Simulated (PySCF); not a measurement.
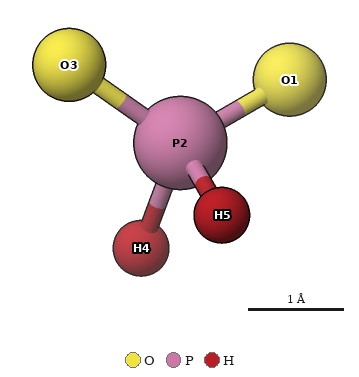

Fig. 1: The structure as given in the input (ball-and-stick view, seen at a tilt; atoms are numbered from 1 in the order of the input).

PH2O2 (charge −1): single-point calculation

- system: PH2O2, charge −1, multiplicity 3, SMILES O=[PH2][O-]
- method: r2SCAN/STO-3G, UKS (PySCF 2.14.0)

The geometry is that of the parent species in another charge or spin state. The geometry comes from this level: GFN2-xTB.

**The input (input.py)**
```python
from pyscf import gto, dft

mol = gto.M(
    atom=[
    ('O', (-0.569750, 0.418060, 1.344900)),
    ('P', (0.023990, -0.029410, 0.067110)),
    ('O', (1.087130, -1.056140, 0.105400)),
    ('H', (-0.993470, -0.417790, -0.831230)),
    ('H', (0.452100, 1.085290, -0.686190)),
],
    basis='sto-3g',
    spin=2,
    max_memory=1860,
    charge=-1,
    verbose=4,
)

mf = dft.UKS(mol, xc='r2scan')
mf.conv_tol = 1e-10
mf.grids.level = 5
mf.kernel()
if not mf.converged:
    mf = mf.newton().run(mf.mo_coeff, mf.mo_occ)

e_tot = mf.e_tot
print('Final energy', e_tot)
```

Machine: 1 thread of Arm Neoverse V1, 24 GiB of memory available, shared host.

Command:
```bash
OMP_NUM_THREADS=1 python input.py
```

**Log**
```
PySCF version 2.14.0

[INPUT] num. atoms = 5
[INPUT] num. electrons = 34
[INPUT] charge = -1
[INPUT] spin (= nelec alpha-beta = 2S) = 2
[INPUT] symmetry False subgroup None
[INPUT] Mole.unit = angstrom
[INPUT] Symbol           X                Y                Z      unit          X                Y                Z       unit  Magmom
[INPUT]  1 O     -0.569750000000   0.418060000000   1.344900000000 AA   -1.076671459471   0.790018903636   2.541492664928 Bohr   0.0
[INPUT]  2 P      0.023990000000  -0.029410000000   0.067110000000 AA    0.045334529728  -0.055576845323   0.126819520220 Bohr   0.0
[INPUT]  3 O      1.087130000000  -1.056140000000   0.105400000000 AA    2.054377961798  -1.995815349198   0.199177133529 Bohr   0.0
[INPUT]  4 H     -0.993470000000  -0.417790000000  -0.831230000000 AA   -1.877386212972  -0.789508677582  -1.570797046522 Bohr   0.0
[INPUT]  5 H      0.452100000000   1.085290000000  -0.686190000000 AA    0.854345180916   2.050900865729  -1.296711169415 Bohr   0.0

nuclear repulsion = 117.879278052036
number of shells = 13
number of NR pGTOs = 63
number of NR cGTOs = 21
basis = sto-3g
ecp = {}

******** <class 'pyscf.dft.uks.UKS'> ********
method = UKS
initial guess = minao
damping factor = 0
level_shift factor = 0
DIIS = <class 'pyscf.scf.diis.CDIIS'>
diis_start_cycle = 1
diis_space = 8
diis_damp = 0
SCF conv_tol = 1e-10
SCF conv_tol_grad = None
SCF max_cycles = 50
direct_scf = True
direct_scf_tol = 1e-13
number electrons alpha = 18  beta = 16
XC library pyscf.dft.libxc version 7.0.0
    S. Lehtola, C. Steigemann, M. J.T. Oliveira, and M. A.L. Marques.,  SoftwareX 7, 1–5 (2018)
XC functionals = r2scan
    J. W. Furness, A. D. Kaplan, J. Ning, J. P. Perdew, and J. Sun.,  J. Phys. Chem. Lett. 11, 8208-8215 (2020)
    J. W. Furness, A. D. Kaplan, J. Ning, J. P. Perdew, and J. Sun.,  J. Phys. Chem. Lett. 11, 9248-9248 (2020)
    J. W. Furness, A. D. Kaplan, J. Ning, J. P. Perdew, and J. Sun.,  J. Phys. Chem. Lett. 11, 8208-8215 (2020)
    J. W. Furness, A. D. Kaplan, J. Ning, J. P. Perdew, and J. Sun.,  J. Phys. Chem. Lett. 11, 9248-9248 (2020)
radial grids:
    Treutler-Ahlrichs [JCP 102, 346 (1995); DOI:10.1063/1.469408] (M4) radial grids

becke partition: Becke, JCP 88, 2547 (1988); DOI:10.1063/1.454033
pruning grids: <function nwchem_prune>
grids dens level: 5
symmetrized grids: False
atomic radii adjust function: <function treutler_atomic_radii_adjust>
small_rho_cutoff = 0
Set gradient conv threshold to 1e-05
tot grids = 176624
init E= -487.375111879656
  alpha nocc = 18  HOMO = 0.148344638092485  LUMO = 0.206525358262124
  beta  nocc = 16  HOMO = -0.369291749103349  LUMO = -0.305702643229271

WARN: HOMO 0.148344638092485 >= LUMO -0.305702643229271

cycle= 1 E= -485.866816762765  delta_E= 1.51  |g|= 0.671  |ddm|= 3.33
  alpha nocc = 18  HOMO = 0.597475096273284  LUMO = 0.722271348176847
  beta  nocc = 16  HOMO = 0.559132999217992  LUMO = 0.566566799512768

WARN: HOMO 0.597475096273284 >= LUMO 0.566566799512768

cycle= 2 E= -484.209656297302  delta_E= 1.66  |g|= 1.54  |ddm|= 5.17
  alpha nocc = 18  HOMO = 0.576218911544323  LUMO = 0.663406833066893
  beta  nocc = 16  HOMO = 0.297371615296806  LUMO = 0.319222349738976

WARN: HOMO 0.576218911544323 >= LUMO 0.319222349738976

cycle= 3 E= -486.283580999622  delta_E= -2.07  |g|= 0.243  |ddm|= 3.21
  alpha nocc = 18  HOMO = 0.566767724078797  LUMO = 0.642991562617205
  beta  nocc = 16  HOMO = 0.237974078272081  LUMO = 0.247883401738354

WARN: HOMO 0.566767724078797 >= LUMO 0.247883401738354

cycle= 4 E= -486.338488114098  delta_E= -0.0549  |g|= 0.0796  |ddm|= 1.79
  alpha nocc = 18  HOMO = 0.576201569777835  LUMO = 0.653442589089184
  beta  nocc = 16  HOMO = 0.245307315472631  LUMO = 0.27349589002023

WARN: HOMO 0.576201569777835 >= LUMO 0.27349589002023

cycle= 5 E= -486.339617092465  delta_E= -0.00113  |g|= 0.0833  |ddm|= 0.598
  alpha nocc = 18  HOMO = 0.576366491729177  LUMO = 0.653339995464132
  beta  nocc = 16  HOMO = 0.243942029460022  LUMO = 0.273494380304912

WARN: HOMO 0.576366491729177 >= LUMO 0.273494380304912

cycle= 6 E= -486.341787841066  delta_E= -0.00217  |g|= 0.0639  |ddm|= 0.291
  alpha nocc = 18  HOMO = 0.576253035625446  LUMO = 0.653403020225742
  beta  nocc = 16  HOMO = 0.2407427080211  LUMO = 0.272348810587919

WARN: HOMO 0.576253035625446 >= LUMO 0.272348810587919

cycle= 7 E= -486.344856637678  delta_E= -0.00307  |g|= 0.0109  |ddm|= 0.281
  alpha nocc = 18  HOMO = 0.576385288867302  LUMO = 0.653656494287057
  beta  nocc = 16  HOMO = 0.240905510717718  LUMO = 0.273338137822353

WARN: HOMO 0.576385288867302 >= LUMO 0.273338137822353

cycle= 8 E= -486.344714397191  delta_E= 0.000142  |g|= 0.0133  |ddm|= 0.28
  alpha nocc = 18  HOMO = 0.57660913394066  LUMO = 0.65203410405533
  beta  nocc = 16  HOMO = 0.24092140253044  LUMO = 0.274460913140814

WARN: HOMO 0.57660913394066 >= LUMO 0.274460913140814

cycle= 9 E= -486.345011249582  delta_E= -0.000297  |g|= 0.00257  |ddm|= 0.182
  alpha nocc = 18  HOMO = 0.576649277910351  LUMO = 0.651744040489781
  beta  nocc = 16  HOMO = 0.241080488652247  LUMO = 0.27536200365638

WARN: HOMO 0.576649277910351 >= LUMO 0.27536200365638

cycle= 10 E= -486.345017720381  delta_E= -6.47e-06  |g|= 0.000546  |ddm|= 0.0135
  alpha nocc = 18  HOMO = 0.576631075343978  LUMO = 0.651805932093568
  beta  nocc = 16  HOMO = 0.241054970230272  LUMO = 0.275230887103187

WARN: HOMO 0.576631075343978 >= LUMO 0.275230887103187

cycle= 11 E= -486.345018003484  delta_E= -2.83e-07  |g|= 5.38e-05  |ddm|= 0.00214
  alpha nocc = 18  HOMO = 0.576631093079966  LUMO = 0.651812048010045
  beta  nocc = 16  HOMO = 0.24105131705116  LUMO = 0.275214447388573

WARN: HOMO 0.576631093079966 >= LUMO 0.275214447388573

cycle= 12 E= -486.345018006287  delta_E= -2.8e-09  |g|= 1.03e-05  |ddm|= 0.000205
  alpha nocc = 18  HOMO = 0.576630936392647  LUMO = 0.651812085385121
  beta  nocc = 16  HOMO = 0.241051574447644  LUMO = 0.275215238745867

WARN: HOMO 0.576630936392647 >= LUMO 0.275215238745867

cycle= 13 E= -486.345018006337  delta_E= -5.05e-11  |g|= 7.79e-06  |ddm|= 2.96e-05
  alpha nocc = 18  HOMO = 0.576631011679554  LUMO = 0.651812209098177
  beta  nocc = 16  HOMO = 0.241051440632146  LUMO = 0.275215094076466
```

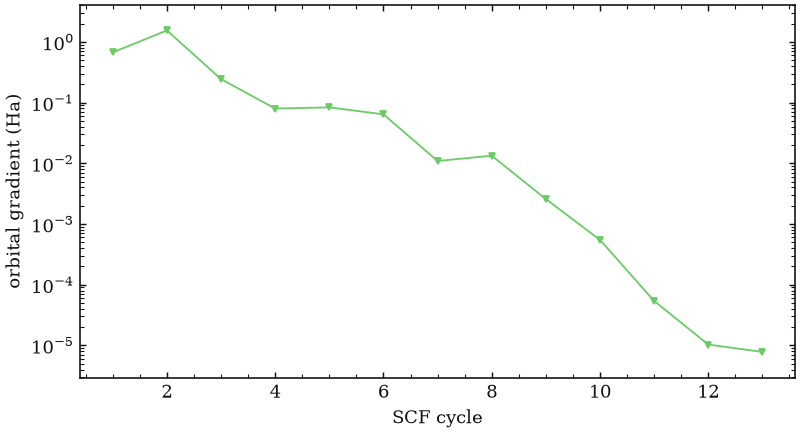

Fig. 2: Convergence of the self-consistent field: orbital gradient against the SCF cycle. The residual comes down, with one marked jump up, by a factor of about 2.5, at step 2.

```
WARN: HOMO 0.576631011679554 >= LUMO 0.275215094076466

Extra cycle  E= -486.345018003784  delta_E= 2.55e-09  |g|= 5.97e-05  |ddm|= 0.00014
SCF not converged.
SCF energy = -486.345018003784 after 50 cycles  <S^2> = 2.0061198  2S+1 = 3.0040771

******** <class 'pyscf.soscf.newton_ah.SecondOrderUKS'> ********
method = SecondOrderUKS
initial guess = minao
damping factor = 0
level_shift factor = 0
DIIS = <class 'pyscf.scf.diis.CDIIS'>
diis_start_cycle = 1
diis_space = 8
diis_damp = 0
SCF conv_tol = 1e-10
SCF conv_tol_grad = None
SCF max_cycles = 50
direct_scf = True
direct_scf_tol = 1e-13
number electrons alpha = 18  beta = 16
XC library pyscf.dft.libxc version 7.0.0
    S. Lehtola, C. Steigemann, M. J.T. Oliveira, and M. A.L. Marques.,  SoftwareX 7, 1–5 (2018)
XC functionals = r2scan
    J. W. Furness, A. D. Kaplan, J. Ning, J. P. Perdew, and J. Sun.,  J. Phys. Chem. Lett. 11, 8208-8215 (2020)
    J. W. Furness, A. D. Kaplan, J. Ning, J. P. Perdew, and J. Sun.,  J. Phys. Chem. Lett. 11, 9248-9248 (2020)
    J. W. Furness, A. D. Kaplan, J. Ning, J. P. Perdew, and J. Sun.,  J. Phys. Chem. Lett. 11, 8208-8215 (2020)
    J. W. Furness, A. D. Kaplan, J. Ning, J. P. Perdew, and J. Sun.,  J. Phys. Chem. Lett. 11, 9248-9248 (2020)
radial grids:
    Treutler-Ahlrichs [JCP 102, 346 (1995); DOI:10.1063/1.469408] (M4) radial grids

becke partition: Becke, JCP 88, 2547 (1988); DOI:10.1063/1.454033
pruning grids: <function nwchem_prune>
grids dens level: 5
symmetrized grids: False
atomic radii adjust function: <function treutler_atomic_radii_adjust>
small_rho_cutoff = 0
******** <class 'pyscf.dft.uks.UKS'> Newton solver flags ********
SCF tol = 1e-10
conv_tol_grad = None
max. SCF cycles = 50
direct_scf = True
direct_scf_tol = 1e-13
max_cycle_inner = 12
max_stepsize = 0.05
ah_start_tol = 1e+09
ah_level_shift = 0
ah_conv_tol = 1e-12
ah_lindep = 1e-14
ah_start_cycle = 1
ah_max_cycle = 40
ah_grad_trust_region = 2.5
kf_interval = 4
kf_trust_region = 5
canonicalization = True
Set conv_tol_grad to 1e-05
  alpha nocc = 18  HOMO = 0.576630909308001  LUMO = 0.65181214224217
  beta  nocc = 16  HOMO = 0.241052278262441  LUMO = 0.275215288720127

WARN: HOMO 0.576630909308001 >= LUMO 0.275215288720127

Initial guess E= -486.345018003784  |g|= 5.97093e-05
macro= 0  E= -486.345018006378  delta_E= -2.59365e-09  |g|= 5.97093e-05  1 KF 3 JK
macro= 1  E= -486.345018006379  delta_E= -1.25056e-12  |g|= 3.1666e-06  1 KF 2 JK
Canonicalize SCF orbitals
macro X = 2  E=-486.345018006379  |g|= 3.1666e-06  total 3 KF 8 JK

WARN: HOMO 0.5766309408772051 > LUMO 0.27521520083766043 was found in the canonicalized orbitals.

converged SCF energy = -486.345018006379  <S^2> = 2.0061198  2S+1 = 3.0040771
Final energy -486.34501800637923
```

**Results in brief**

```json
{"quantity": "outcome", "value": "converged"}
{"quantity": "total energy", "value": "−486.345018 hartree"}
{"quantity": "basis functions", "value": "21"}
{"quantity": "⟨S²⟩", "value": "2.006"}
{"quantity": "wall time", "value": "14 s"}
{"quantity": "peak memory", "value": "0.5 GiB"}
```

**Remarks**

The record of the run, not the program, notes: dipole of an ion depends on the origin; logged alpha LUMO and gap are faulty.
